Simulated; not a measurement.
**Single-point calculation of TiSi2**

TiSi2 (Cmcm, 6 atoms in the cell), computed with DFT, PBEsol, plane waves, PAW, no spin polarisation.

The structure derives from a Materials Project entry.

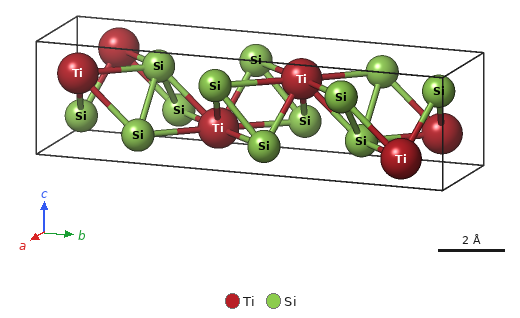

Figure 1. The structure as given in the input (ball-and-stick view of the cell 2 times as large as that of the calculation, set on its symmetry axes, seen slightly off an axis).

### Input
```yaml
crystal:
  lattice:
    - [1.7552309702, -6.6500587821, 0.0]
    - [1.7552309702, 6.6500587821, 0.0]
    - [0.0, 0.0, 3.5496944161]
  atoms:
    - { symbol: Ti, position: [0.8976570644, 0.1023429356, 0.75] }
    - { symbol: Ti, position: [0.1023429356, 0.8976570644, 0.25] }
    - { symbol: Si, position: [0.560153087, 0.439846913, 0.75] }
    - { symbol: Si, position: [0.439846913, 0.560153087, 0.25] }
    - { symbol: Si, position: [0.2497010224, 0.7502989776, 0.75] }
    - { symbol: Si, position: [0.7502989776, 0.2497010224, 0.25] }
basis:
  ecutwfc: 420
  xc_grid: 3
kpoints:
  mp_grid: { grid: [10, 10, 10] }
hamiltonian:
  xc: pbesol
scf:
  occupations: { method: gaussian, width: 0.1 }
output:
  forces: true
  eigenvalues: true
  stress: true
```

Command:
```bash
dft run input.yaml --threads 1 --pin off --max-ram 2560MiB --backend cpu --events-out ev --progress --plain --runs-dir out
```

### The program's output
```
Engine: dft, x86_64-unknown-linux-gnu
Pseudopotentials: kind: paw
Pseudopotential: Ti, paw, valence charge 12, recommended cutoff 420 eV (normal), Ti.paw
Pseudopotential: Si, paw, valence charge 4, recommended cutoff 420 eV (normal), Si.paw
Functional definition: PBEsol
  exchange = pbesol_x
  correlation = pbesol_c
Crystal: 6 atoms, lattice volume = 82.867 Å³
Basis set: ecut = 420 eV, 1613 PW (Γ), exchange–correlation on 144×144×72 points (27 copies of the dense FFT grid, shifted against one another)
Bands: 26, of which v1, the nominal top of the filled ones, is band 20 counted from 1 (19 counted from 0)
Symmetry: 8 space group operations
Space group: Cmcm (ITA 63), of the structure as read, at distance tolerance 4.4e-5 Å
k-points: 186 of 1000
Non-local potential: Ti, projectors of the file, l = 0: 3, l = 1: 2, l = 2: 3, l = 3: 1
Non-local potential: Si, projectors of the file, l = 0: 2, l = 1: 2, l = 2: 2
PAW form: soft (Blöchl's): semilocal exchange-correlation on the pseudo side does not see the compensation charge
PAW frozen core: Ti, regenerated for the run's functional, and the local potential with it (the file was generated under x = pbe(κ = 0.804, μ = 0.2195149727645171), c = pbe(β = 0.06672455060314922))
PAW frozen core: Si, regenerated for the run's functional, and the local potential with it (the file was generated under x = pbe(κ = 0.804, μ = 0.2195149727645171), c = pbe(β = 0.06672455060314922))
PAW one-centre angular grid: Ti, 590 points (default); XC on 64 Gauss nodes
PAW one-centre angular grid: Si, 110 points (default); XC on 64 Gauss nodes
Initial density: superposition of atomic densities (neutral atoms: chi_scale 0, normalization atom), corrected by the library's trained network
Initial wavefunctions: pseudopotential atomic-orbital guess
Functional: x = pbesol(κ = 0.804, μ = 0.12345679012345678), c = pbesol(β = 0.046)
SCF iter   1: F=—  HF=-7437.811345 eV  |F-HF|=—  |Δ(HF+E_count)|=         —  Δρ=5.56e-3  dr2=4.89e-2  ethr=1.77e-3  ⟨swp⟩=6.1  Hψ=24050  notcnv=0
preconditioner: auto → Kerker (q_TF=auto, 2.416 Å⁻¹)  [metal: Δε(μ)=0.015 eV  Ē_g=6.536 eV  σ=0.100 eV  W_gap=0.09  n_scr=18 (ndim 8)  ℏωp=20.0 eV  f_vac=0.000  D(μ)=1.59/eV (n_scr^D=8)]
SCF iter   2: F=—  HF=-7437.805256 eV  |F-HF|=—  |Δ(HF+E_count)|=   6.09e-3  Δρ=2.96e-3  dr2=1.45e-2  ethr=1.22e-4  ⟨swp⟩=1.0  Hψ=6327  notcnv=0
SCF iter   3: F=—  HF=-7437.802793 eV  |F-HF|=—  |Δ(HF+E_count)|=   2.46e-3  Δρ=3.99e-4  dr2=4.55e-4  ethr=3.61e-5  ⟨swp⟩=2.4  Hψ=6184  notcnv=0
SCF iter   4: F=—  HF=-7437.802713 eV  |F-HF|=—  |Δ(HF+E_count)|=   8.07e-5  Δρ=1.35e-4  dr2=2.69e-5  ethr=1.14e-6  ⟨swp⟩=2.1  Hψ=5865  notcnv=0
SCF iter   5: F=—  HF=-7437.802701 eV  |F-HF|=—  |Δ(HF+E_count)|=   1.16e-5  Δρ=3.22e-5  dr2=1.68e-6  ethr=6.73e-8  ⟨swp⟩=2.0  Hψ=6173  notcnv=0
SCF iter   6: F=-7437.802701 eV  HF=-7437.802701 eV  |F-HF|=2.07e-8  |Δ(HF+E_count)|=   2.37e-7  Δρ=6.92e-6  dr2=4.21e-8  ethr=2.50e-10  ⟨swp⟩=7.5  Hψ=23082  notcnv=0
SCF 1 converged in 6 iterations: F = -7437.802701 eV  dr2 = 4.21e-8
  greatest PAW one-centre occupation: 0.999 electrons in one spin orbital (limit 2), on the Ti atom at site 1 (counted from 0), in its partial waves of l = 0
```

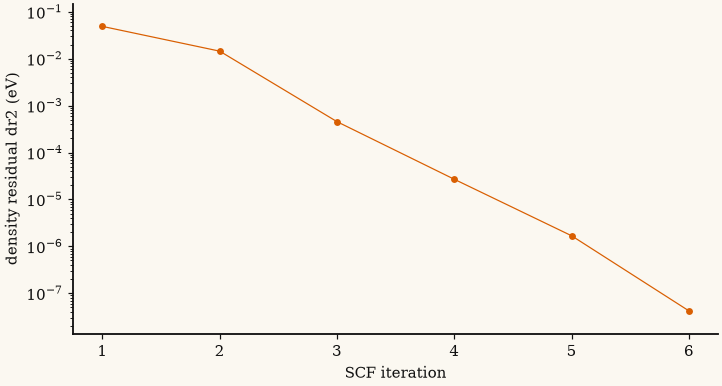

Figure 2. Convergence of the self-consistent field: density residual dr2 against the SCF iteration. The residual falls at every step.

```
SCF converged after 6 iterations
Free energy (F): -7437.802701 eV
Harris-Foulkes:  -7437.802701 eV  (|F-HF|=2.07e-8)
Internal energy: -7437.794980 eV  (E = F + TS)
E sigma→0 (E₀):  -7437.798840 eV
Entropy (-TS):   -0.007721 eV (-1.287 meV/atom)
Fermi energy:    13.276041 eV
--- Per-component energies (eV) ---
  E_band       = -208.467372
  E_kinetic    = 723.789424
  E_local      = -2043.940037  (includes V_loc(G=0)·N_el)
  E_nonlocal   = 121.836469
  E_hartree    = 892.823412
  E_xc         = -421.730480
  E_vxc        = -443.012901  (∫ρ·V_xc dr)
  E_paw        = -4041.805525  (= ΣΔE_a)
  E_vpaw       = -352.785972  (= ΣTr[D̂ρ^β])
  E_aug_tail   = 0.000262  (compensation charges beyond the density's cutoff)
  E_ewald      = -2669.173515
  E_core_change = 0.405011  (= ΣΔE_core)
  E_smearing   = -0.007721  (= −TS)
  E_closure    = -0.000000  (closes the sum)
  Σ components = -7437.802701   (vs F -7437.802701, Δ=0.00e0)
--- Forces (eV/Å), atoms counted from 1 ---
  atom   1  Ti     0.00000000    -0.00430057     0.00000000
  atom   2  Ti     0.00000000     0.00430057     0.00000000
  atom   3  Si     0.00000000    -0.00476223     0.00000000
  atom   4  Si     0.00000000     0.00476223     0.00000000
  atom   5  Si     0.00000000    -0.00007282     0.00000000
  atom   6  Si     0.00000000     0.00007282     0.00000000
  max |Σ_I F_I| component: 8.81e-19 eV/Å
--- Stress (GPa, compression-positive) ---
        0.984073       0.000000       0.000000
        0.000000       1.015012       0.000000
        0.000000       0.000000       0.974264
  P = ⅓ Tr σ = 0.9911 GPa (9.911 kbar)
--- Band table (eV; the first three rows and the last of 186) ---
  k-point 0: bands = ["-43.1915", "-43.1793", "-19.6677", "-19.6295", "-19.6252", "-19.6090", "-19.5961", "-19.5609", "0.0252", "2.4455", "4.5570", "9.7653", "10.0815", "10.2824", "10.6984", "10.7401", "11.0675", "11.2248", "11.2715", "13.7190", "14.1043", "14.1191", "14.1799", "14.5998", "14.6402", "15.5296"]
  k-point 1: bands = ["-43.1908", "-43.1792", "-19.6664", "-19.6372", "-19.6242", "-19.6088", "-19.6017", "-19.5610", "0.1454", "2.5459", "4.6658", "8.6212", "9.6871", "10.3459", "10.6489", "11.1158", "11.1340", "11.2049", "11.6168", "13.4776", "13.7969", "14.0086", "14.4947", "14.9809", "15.0405", "15.4281"]
  k-point 2: bands = ["-43.1889", "-43.1790", "-19.6658", "-19.6560", "-19.6215", "-19.6128", "-19.6084", "-19.5630", "0.5029", "2.8463", "4.9513", "7.1947", "8.4634", "10.3495", "10.5159", "11.1377", "11.2602", "11.3909", "12.3568", "13.0485", "13.5428", "13.7502", "14.8181", "14.9856", "15.5383", "15.5813"]
  k-point 185: bands = ["-43.1813", "-43.1813", "-19.7003", "-19.7003", "-19.6108", "-19.6108", "-19.5892", "-19.5892", "3.2690", "3.2690", "4.0007", "4.0007", "9.6828", "9.6828", "9.8589", "9.8589", "11.1455", "11.1455", "12.3747", "12.3747", "13.8469", "13.8469", "14.9688", "14.9688", "15.7882", "15.7882"]
```

### Key numbers

- outcome: converged
- space group (tolerance 0.01 Å): Cmcm (63)
- electrons treated: 40
- free energy: −7437.8027 eV
- Fermi energy: 13.276 eV
- gap on the k-point mesh: none (metallic)
- pressure: 0.99 GPa
- largest force (length of the vector): 0.005 eV/Å
- hardware: 1 thread of Intel Xeon (Granite Rapids), 128 GiB of memory available, shared host
- wall time: 16 s
- peak memory: 0.67 GiB

Settings chosen away from the usual ones: basis.xc_grid set to 3.
